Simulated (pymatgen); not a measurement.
# MnBr₂ with part of its Mn replaced by Cu

MnBr₂ (space group Fd3̄m, No. 227), a = 10.961 Å (computed by DFT). Kinematic patterns for neutrons of 1.494 Å, with 30 % of the Mn atoms replaced at random by Cu. Each pattern is scaled to its strongest line.

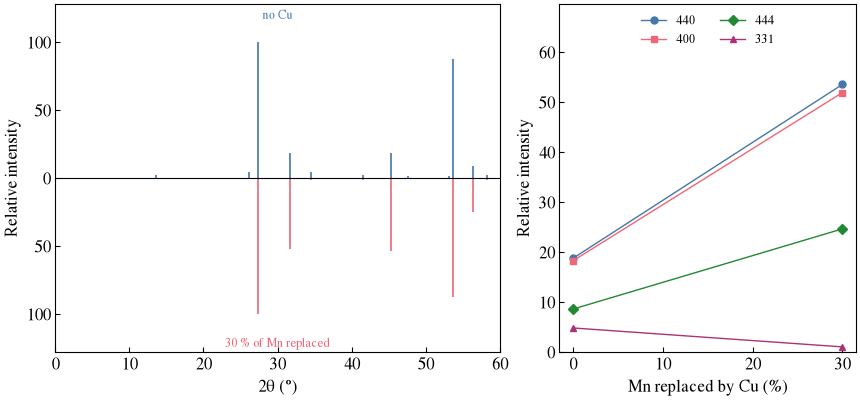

(440) at 45.35° changes most, from 19 % of the strongest line to 54 %. For neutrons Mn has a scattering length of −3.7 fm and Cu one of 7.7 fm, so the site's average goes to −0.3 fm. The cell was kept fixed, so the lines stay where they are; in a real solid solution the lattice constants would change too and shift them. The structure is taken as given: this run doesn't tell whether it is the form that the compound takes at room conditions.

Wall times of the underlying runs (pymatgen, neutron powder pattern, MnBr2): 2 runs, 0.97 to 1 s each, on 1 thread of Intel Xeon 6975P-C (Granite Rapids), shared host.
